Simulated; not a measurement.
# C3H3F5: Born-Oppenheimer dynamics

Aim: follow C3H3F5 for 50 steps with a Nosé-Hoover thermostat (300 K) and see how far bonds stretch and how energy moves between motion and potential.

Method: BLYP/def2-SVP with D3(BJ) dispersion; program: unnamed code, Gaussian basis.

### 1 The relaxed structure

An earlier PBE0-D4 in a triple-zeta def2 set relaxation fixed the geometry.

SMILES `FC(F)CC(F)(F)F`, 11 atoms, charge 0, spin multiplicity 1.

Atoms are counted from 1 here; the program's logs count them from 0.

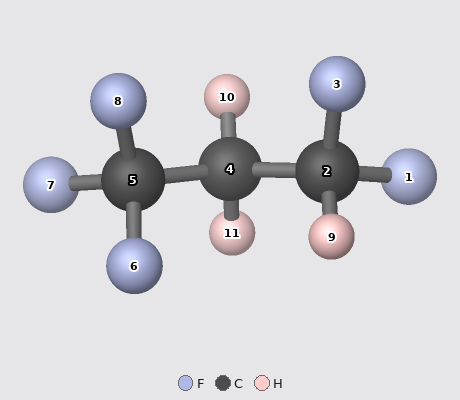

The geometry (fluorine light blue, carbon dark grey, hydrogen pink); atoms are numbered from 1 in the order of the file.

### 2 The run

Contents of in.yaml:

```yaml
crystal:
  periodic: [false, false, false]
  atoms:
    - {symbol: F, position_ang: [-1.473643, -0.023206, -1.897242]}
    - {symbol: C, position_ang: [-1.035855, 0.340938, -0.665889]}
    - {symbol: F, position_ang: [-2.022969, 0.060174, 0.215045]}
    - {symbol: C, position_ang: [0.207665, -0.454420, -0.346135]}
    - {symbol: C, position_ang: [0.922016, 0.002122, 0.900629]}
    - {symbol: F, position_ang: [1.239101, 1.304673, 0.831345]}
    - {symbol: F, position_ang: [2.063224, -0.677916, 1.059084]}
    - {symbol: F, position_ang: [0.194612, -0.171700, 2.004538]}
    - {symbol: H, position_ang: [-0.876732, 1.423242, -0.666400]}
    - {symbol: H, position_ang: [-0.058000, -1.507021, -0.236110]}
    - {symbol: H, position_ang: [0.905984, -0.353888, -1.178266]}
basis:
  gaussian: {orbitals: def2-SVP}
hamiltonian: {xc: {name: BLYP}, dispersion: d3bj}
md: {timestep: 1 fs, n_steps: 50, ensemble: nvt_nose_hoover, temperature: 300, initial_velocities: maxwell_boltzmann, seed: 810}
```

On the command line:

```sh
dft run in.yaml --threads 4 --pin off --events-out ev --progress --plain --max-ram 11315MiB
```

Standard output:

```text
Functional definition: BLYP
  name "BLYP"
  cite "Becke, Phys. Rev. A 38, 3098 (1988) doi:10.1103/PhysRevA.38.3098"
  cite "Lee, Yang & Parr, Phys. Rev. B 37, 785 (1988) doi:10.1103/PhysRevB.37.785"
  parameter beta = 0.0042
  parameter a = 0.04918
  parameter b = 0.132
  parameter c = 0.2533
  parameter d = 0.349
  exchange = b88_x(beta = beta)
  correlation = lyp_c(a = a, b = b, c = c, d = d)
1388 factors; their error is unknown
mean field evaluation 1: about -16722.9704 eV, gradient 5.9e1 eV
mean field evaluation 2: about -16717.9523 eV, gradient 7.9e1 eV
mean field evaluation 4: about -16729.2095 eV, gradient 3.8e0 eV
mean field evaluation 8: about -16729.2336 eV, gradient 9.2e-2 eV
mean field evaluation 16: about -16729.1356 eV, gradient 1.3e-4 eV
mean field -16729.13560567 eV, -614.7843940930 hartree, gradient 4.6e-5 eV, S^2 0.000000; 0 other end points of the search recorded, 0 dependent functions left out
the calculation of the forces begins
reference -16729.13583866 eV, -614.7844026551 hartree; 33, 33 occupied and 94, 94 virtual orbitals, 1388 factors
md step     0: t =     0.00 fs  T =   300.0 K  F+E_penalty+E_count = -16729.54026648 eV  E_kin = 0.349002 eV  conserved = -16729.19126449 eV  (28 SCF iters)
these checks for a lower state are left out or cut short: starts, cluster_reference, orbital_swaps, neighbouring_geometries, increment
1388 factors; their error is unknown
mean field -16729.13743413 eV, -614.7844612878 hartree, gradient 2.4e-5 eV, S^2 0.000000; 0 other end points of the search recorded, 0 dependent functions left out
the calculation of the forces begins
reference -16729.13766670 eV, -614.7844698346 hartree; 33, 33 occupied and 94, 94 virtual orbitals, 1388 factors
md step     1: t =     1.00 fs  T =   301.2 K  F+E_penalty+E_count = -16729.54172956 eV  E_kin = 0.350433 eV  conserved = -16729.19129691 eV  (31 SCF iters, 3 dispersion substeps)
these checks for a lower state are left out or cut short: starts, cluster_reference, orbital_swaps, neighbouring_geometries, increment
1388 factors; their error is unknown
mean field evaluation 32: about -16729.1229 eV, gradient 2.4e-5 eV
mean field -16729.12292357 eV, -614.7839280344 hartree, gradient 2.4e-5 eV, S^2 0.000000; 0 other end points of the search recorded, 0 dependent functions left out
the calculation of the forces begins
reference -16729.12315598 eV, -614.7839365751 hartree; 33, 33 occupied and 94, 94 virtual orbitals, 1388 factors
md step     2: t =     2.00 fs  T =   288.1 K  F+E_penalty+E_count = -16729.52666101 eV  E_kin = 0.335207 eV  conserved = -16729.19145360 eV  (31 SCF iters, 3 dispersion substeps)
[... from here on, the SCF cycles and remarks between the steps are left out ...]
md step     3: t =     3.00 fs  T =   259.8 K  F+E_penalty+E_count = -16729.49339733 eV  E_kin = 0.302229 eV  conserved = -16729.19117160 eV  (31 SCF iters, 3 dispersion substeps)
md step     4: t =     4.00 fs  T =   220.4 K  F+E_penalty+E_count = -16729.44669248 eV  E_kin = 0.256433 eV  conserved = -16729.19027252 eV  (31 SCF iters, 3 dispersion substeps)
md step     5: t =     5.00 fs  T =   181.3 K  F+E_penalty+E_count = -16729.40019981 eV  E_kin = 0.210933 eV  conserved = -16729.18930054 eV  (31 SCF iters, 3 dispersion substeps)
md step     6: t =     6.00 fs  T =   154.5 K  F+E_penalty+E_count = -16729.36862472 eV  E_kin = 0.179785 eV  conserved = -16729.18890569 eV  (32 SCF iters, 3 dispersion substeps)
md step     7: t =     7.00 fs  T =   145.3 K  F+E_penalty+E_count = -16729.35809880 eV  E_kin = 0.169003 eV  conserved = -16729.18920771 eV  (32 SCF iters, 3 dispersion substeps)
md step     8: t =     8.00 fs  T =   150.2 K  F+E_penalty+E_count = -16729.36433220 eV  E_kin = 0.174759 eV  conserved = -16729.18974833 eV  (32 SCF iters, 3 dispersion substeps)
md step     9: t =     9.00 fs  T =   162.9 K  F+E_penalty+E_count = -16729.37932407 eV  E_kin = 0.189560 eV  conserved = -16729.19002464 eV  (33 SCF iters, 3 dispersion substeps)
md step    10: t =    10.00 fs  T =   179.7 K  F+E_penalty+E_count = -16729.39868642 eV  E_kin = 0.209012 eV  conserved = -16729.19004588 eV  (32 SCF iters, 3 dispersion substeps)
md step    11: t =    11.00 fs  T =   199.4 K  F+E_penalty+E_count = -16729.42162606 eV  E_kin = 0.231933 eV  conserved = -16729.19020563 eV  (31 SCF iters, 3 dispersion substeps)
md step    12: t =    12.00 fs  T =   219.4 K  F+E_penalty+E_count = -16729.44528482 eV  E_kin = 0.255222 eV  conserved = -16729.19074766 eV  (32 SCF iters, 3 dispersion substeps)
md step    13: t =    13.00 fs  T =   232.8 K  F+E_penalty+E_count = -16729.46130380 eV  E_kin = 0.270793 eV  conserved = -16729.19139561 eV  (32 SCF iters, 3 dispersion substeps)
md step    14: t =    14.00 fs  T =   231.9 K  F+E_penalty+E_count = -16729.46018692 eV  E_kin = 0.269796 eV  conserved = -16729.19149413 eV  (32 SCF iters, 3 dispersion substeps)
md step    15: t =    15.00 fs  T =   215.9 K  F+E_penalty+E_count = -16729.44070372 eV  E_kin = 0.251188 eV  conserved = -16729.19084170 eV  (32 SCF iters, 3 dispersion substeps)
md step    16: t =    16.00 fs  T =   192.7 K  F+E_penalty+E_count = -16729.41265424 eV  E_kin = 0.224183 eV  conserved = -16729.19001428 eV  (32 SCF iters, 3 dispersion substeps)
md step    17: t =    17.00 fs  T =   172.4 K  F+E_penalty+E_count = -16729.38845611 eV  E_kin = 0.200514 eV  conserved = -16729.18969388 eV  (31 SCF iters, 3 dispersion substeps)
md step    18: t =    18.00 fs  T =   159.0 K  F+E_penalty+E_count = -16729.37299247 eV  E_kin = 0.184966 eV  conserved = -16729.18998468 eV  (32 SCF iters, 3 dispersion substeps)
md step    19: t =    19.00 fs  T =   149.5 K  F+E_penalty+E_count = -16729.36208834 eV  E_kin = 0.173905 eV  conserved = -16729.19035145 eV  (32 SCF iters, 3 dispersion substeps)
md step    20: t =    20.00 fs  T =   139.9 K  F+E_penalty+E_count = -16729.35058824 eV  E_kin = 0.162777 eV  conserved = -16729.19019279 eV  (33 SCF iters, 3 dispersion substeps)
md step    21: t =    21.00 fs  T =   132.6 K  F+E_penalty+E_count = -16729.34119617 eV  E_kin = 0.154239 eV  conserved = -16729.18955746 eV  (33 SCF iters, 3 dispersion substeps)
md step    22: t =    22.00 fs  T =   135.1 K  F+E_penalty+E_count = -16729.34351738 eV  E_kin = 0.157167 eV  conserved = -16729.18918315 eV  (33 SCF iters, 3 dispersion substeps)
md step    23: t =    23.00 fs  T =   151.6 K  F+E_penalty+E_count = -16729.36295477 eV  E_kin = 0.176340 eV  conserved = -16729.18971604 eV  (33 SCF iters, 3 dispersion substeps)
md step    24: t =    24.00 fs  T =   175.5 K  F+E_penalty+E_count = -16729.39147371 eV  E_kin = 0.204127 eV  conserved = -16729.19077343 eV  (32 SCF iters, 3 dispersion substeps)
md step    25: t =    25.00 fs  T =   194.4 K  F+E_penalty+E_count = -16729.41353052 eV  E_kin = 0.226125 eV  conserved = -16729.19121871 eV  (32 SCF iters, 3 dispersion substeps)
md step    26: t =    26.00 fs  T =   202.8 K  F+E_penalty+E_count = -16729.42240452 eV  E_kin = 0.235979 eV  conserved = -16729.19067080 eV  (32 SCF iters, 3 dispersion substeps)
md step    27: t =    27.00 fs  T =   207.0 K  F+E_penalty+E_count = -16729.42594499 eV  E_kin = 0.240762 eV  conserved = -16729.18989043 eV  (32 SCF iters, 3 dispersion substeps)
md step    28: t =    28.00 fs  T =   215.9 K  F+E_penalty+E_count = -16729.43566864 eV  E_kin = 0.251114 eV  conserved = -16729.18975618 eV  (32 SCF iters, 3 dispersion substeps)
md step    29: t =    29.00 fs  T =   231.0 K  F+E_penalty+E_count = -16729.45346413 eV  E_kin = 0.268782 eV  conserved = -16729.19042222 eV  (32 SCF iters, 3 dispersion substeps)
md step    30: t =    30.00 fs  T =   244.3 K  F+E_penalty+E_count = -16729.46912119 eV  E_kin = 0.284213 eV  conserved = -16729.19123461 eV  (32 SCF iters, 3 dispersion substeps)
md step    31: t =    31.00 fs  T =   245.8 K  F+E_penalty+E_count = -16729.47034964 eV  E_kin = 0.285985 eV  conserved = -16729.19130747 eV  (32 SCF iters, 3 dispersion substeps)
md step    32: t =    32.00 fs  T =   234.8 K  F+E_penalty+E_count = -16729.45605931 eV  E_kin = 0.273136 eV  conserved = -16729.19048318 eV  (32 SCF iters, 3 dispersion substeps)
md step    33: t =    33.00 fs  T =   220.8 K  F+E_penalty+E_count = -16729.43842563 eV  E_kin = 0.256890 eV  conserved = -16729.18969475 eV  (31 SCF iters, 3 dispersion substeps)
md step    34: t =    34.00 fs  T =   213.1 K  F+E_penalty+E_count = -16729.42905949 eV  E_kin = 0.247903 eV  conserved = -16729.18990052 eV  (31 SCF iters, 3 dispersion substeps)
md step    35: t =    35.00 fs  T =   209.6 K  F+E_penalty+E_count = -16729.42521946 eV  E_kin = 0.243823 eV  conserved = -16729.19072580 eV  (31 SCF iters, 3 dispersion substeps)
md step    36: t =    36.00 fs  T =   201.2 K  F+E_penalty+E_count = -16729.41508200 eV  E_kin = 0.234030 eV  conserved = -16729.19096636 eV  (31 SCF iters, 3 dispersion substeps)
md step    37: t =    37.00 fs  T =   185.0 K  F+E_penalty+E_count = -16729.39494807 eV  E_kin = 0.215168 eV  conserved = -16729.19026199 eV  (30 SCF iters, 3 dispersion substeps)
md step    38: t =    38.00 fs  T =   169.0 K  F+E_penalty+E_count = -16729.37497411 eV  E_kin = 0.196630 eV  conserved = -16729.18936283 eV  (31 SCF iters, 3 dispersion substeps)
md step    39: t =    39.00 fs  T =   164.2 K  F+E_penalty+E_count = -16729.36854660 eV  E_kin = 0.190985 eV  conserved = -16729.18910472 eV  (31 SCF iters, 3 dispersion substeps)
md step    40: t =    40.00 fs  T =   173.7 K  F+E_penalty+E_count = -16729.37960591 eV  E_kin = 0.202043 eV  conserved = -16729.18965769 eV  (31 SCF iters, 3 dispersion substeps)
md step    41: t =    41.00 fs  T =   190.8 K  F+E_penalty+E_count = -16729.39980320 eV  E_kin = 0.222022 eV  conserved = -16729.19049034 eV  (31 SCF iters, 3 dispersion substeps)
md step    42: t =    42.00 fs  T =   205.5 K  F+E_penalty+E_count = -16729.41654369 eV  E_kin = 0.239098 eV  conserved = -16729.19084228 eV  (31 SCF iters, 3 dispersion substeps)
md step    43: t =    43.00 fs  T =   213.3 K  F+E_penalty+E_count = -16729.42448690 eV  E_kin = 0.248195 eV  conserved = -16729.19043325 eV  (31 SCF iters, 3 dispersion substeps)
md step    44: t =    44.00 fs  T =   218.9 K  F+E_penalty+E_count = -16729.42955411 eV  E_kin = 0.254621 eV  conserved = -16729.18986038 eV  (31 SCF iters, 3 dispersion substeps)
md step    45: t =    45.00 fs  T =   228.3 K  F+E_penalty+E_count = -16729.43982663 eV  E_kin = 0.265540 eV  conserved = -16729.19004382 eV  (31 SCF iters, 3 dispersion substeps)
md step    46: t =    46.00 fs  T =   239.0 K  F+E_penalty+E_count = -16729.45231170 eV  E_kin = 0.278020 eV  conserved = -16729.19093240 eV  (31 SCF iters, 3 dispersion substeps)
md step    47: t =    47.00 fs  T =   240.7 K  F+E_penalty+E_count = -16729.45387038 eV  E_kin = 0.280016 eV  conserved = -16729.19141782 eV  (32 SCF iters, 3 dispersion substeps)
md step    48: t =    48.00 fs  T =   227.4 K  F+E_penalty+E_count = -16729.43696718 eV  E_kin = 0.264534 eV  conserved = -16729.19091014 eV  (32 SCF iters, 3 dispersion substeps)
md step    49: t =    49.00 fs  T =   204.5 K  F+E_penalty+E_count = -16729.40853524 eV  E_kin = 0.237870 eV  conserved = -16729.19000130 eV  (32 SCF iters, 3 dispersion substeps)
these checks for a lower state are left out or cut short: starts, cluster_reference, orbital_swaps, neighbouring_geometries, increment
1388 factors; their error is unknown
mean field -16728.98705645 eV, -614.7789350098 hartree, gradient 7.5e-6 eV, S^2 0.000000; 0 other end points of the search recorded, 0 dependent functions left out
the calculation of the forces begins
reference -16728.98729447 eV, -614.7789437570 hartree; 33, 33 occupied and 94, 94 virtual orbitals, 1388 factors
1388 factors; their error is unknown
mean field evaluation 416: about -16715.8442 eV, gradient 8.6e1 eV
mean field -16728.98705645 eV, -614.7789350098 hartree, gradient 1.8e-5 eV, S^2 0.000000; 1 other end points of the search recorded, 0 dependent functions left out
the calculation of the forces begins
reference -16728.98729447 eV, -614.7789437570 hartree; 33, 33 occupied and 94, 94 virtual orbitals, 1388 factors
md step    50: t =    50.00 fs  T =   182.6 K  F+E_penalty+E_count = -16729.38183067 eV  E_kin = 0.212395 eV  conserved = -16729.18955898 eV  (31 SCF iters, 3 dispersion substeps)
Total energy: -16729.38206870 eV, -614.7934514422 hartree
Atom 0 at    -1.525052    -0.001125    -1.924638 Å, force     0.399735     0.279116     0.235586 eV/Å
Atom 1 at    -1.075611     0.318760    -0.630889 Å, force    -0.608495     1.243834    -1.703862 eV/Å
Atom 2 at    -2.087699    -0.054124     0.177753 Å, force    -0.049318    -0.390033     0.926830 eV/Å
Atom 3 at     0.221810    -0.421349    -0.422172 Å, force     0.521104     0.204477     0.570142 eV/Å
Atom 4 at     0.936706     0.024404     0.920870 Å, force     0.394106    -0.316154    -0.610325 eV/Å
Atom 5 at     1.394977     1.323181     0.860858 Å, force    -0.746687    -0.276983    -0.230079 eV/Å
Atom 6 at     2.054698    -0.719657     1.080092 Å, force     0.042803    -0.448920     0.223651 eV/Å
Atom 7 at     0.173249    -0.086322     2.045985 Å, force     0.098647    -0.028014    -0.658711 eV/Å
Atom 8 at    -0.983025     1.450785    -0.563810 Å, force     0.101377    -0.697046    -0.063059 eV/Å
Atom 9 at    -0.039665    -1.511589    -0.507700 Å, force     0.426471     0.390864     0.602243 eV/Å
Atom 10 at     0.938460    -0.205376    -1.275630 Å, force    -0.579742     0.038858     0.707583 eV/Å
Dipole moment:     0.151291    -0.017246    -0.177188 e Å
```

It took 81 s on 4 threads of Intel Xeon Platinum 8375C at 2.90GHz, shared host.

### 3 The trajectory

Every 4 steps, with energies from the start:

| time (fs) | T (K) | potential (meV) | conserved (meV) | F1–C2 (Å) |
| --- | --- | --- | --- | --- |
| 0.0 | 300 | 0.0 | 0.00 | 1.357 |
| 4.0 | 220 | 93.6 | 0.99 | 1.323 |
| 8.0 | 150 | 175.9 | 1.52 | 1.324 |
| 12.0 | 219 | 95.0 | 0.52 | 1.360 |
| 16.0 | 193 | 127.6 | 1.25 | 1.406 |
| 20.0 | 140 | 189.7 | 1.07 | 1.440 |
| 24.0 | 175 | 148.8 | 0.49 | 1.448 |
| 28.0 | 216 | 104.6 | 1.51 | 1.424 |
| 32.0 | 235 | 84.2 | 0.78 | 1.382 |
| 36.0 | 201 | 125.2 | 0.30 | 1.341 |
| 40.0 | 174 | 160.7 | 1.61 | 1.328 |
| 44.0 | 219 | 110.7 | 1.40 | 1.354 |
| 48.0 | 227 | 103.3 | 0.35 | 1.392 |

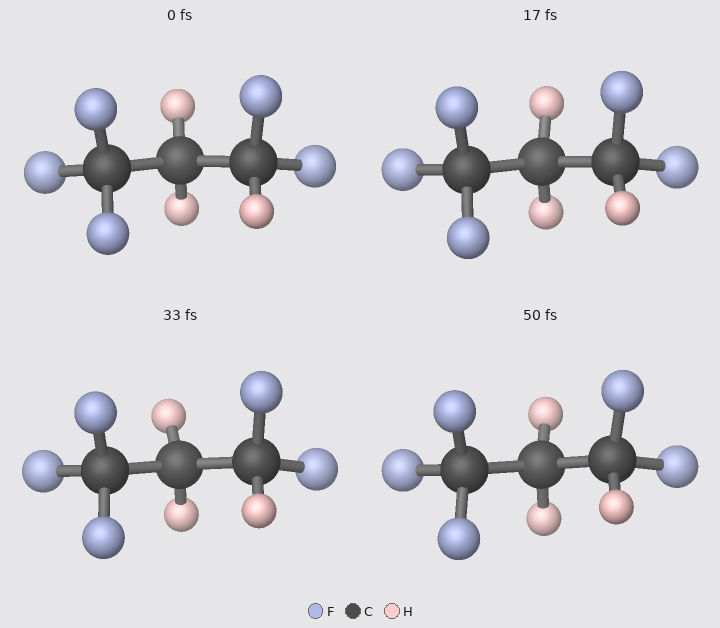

Four frames; sticks are those of the first frame.

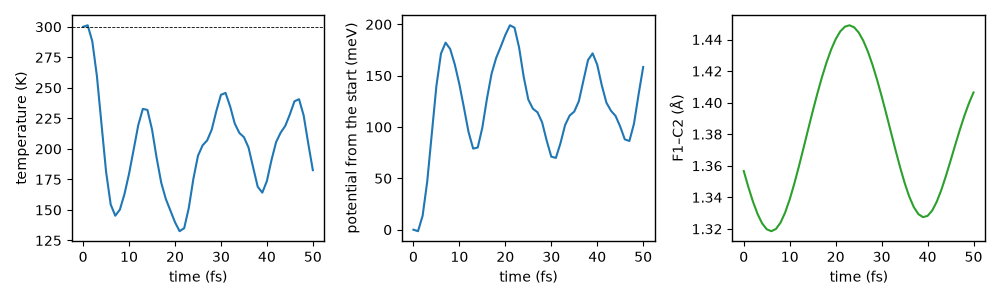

Temperature (the set value dashed), potential energy and the bond that swings most.

Positions (Å) and forces (eV/Å) at 50.0 fs:

```xyz
11

F    -1.525   -0.001   -1.925    0.400    0.279    0.236
C    -1.076    0.319   -0.631   -0.608    1.244   -1.704
F    -2.088   -0.054    0.178   -0.049   -0.390    0.927
C     0.222   -0.421   -0.422    0.521    0.204    0.570
C     0.937    0.024    0.921    0.394   -0.316   -0.610
F     1.395    1.323    0.861   -0.747   -0.277   -0.230
F     2.055   -0.720    1.080    0.043   -0.449    0.224
F     0.173   -0.086    2.046    0.099   -0.028   -0.659
H    -0.983    1.451   -0.564    0.101   -0.697   -0.063
H    -0.040   -1.512   -0.508    0.426    0.391    0.602
H     0.938   -0.205   -1.276   -0.580    0.039    0.708
```

### 4 Outcome

| quantity | value |
| --- | --- |
| length | 50 steps of 1.0 fs |
| temperature, first and last frame | 300, 183 K |
| temperature, second half | mean 210 K, from 164 to 246 K |
| swing of the potential | 201 meV |
| largest change of the conserved energy | 2.36 meV |
| range of F1–C2 | 1.319 to 1.449 Å |

**Reading.** The temperature starts at 300 K and ranges from 133 to 301 K; in so small a system it swings widely. The conserved energy moves by 2.36 meV, 1.2 % of the potential's swing, so the step is short enough for this stretch. F1–C2 swings most, by 0.13 Å; no bond breaks. A run of 50 fs gives no averages.
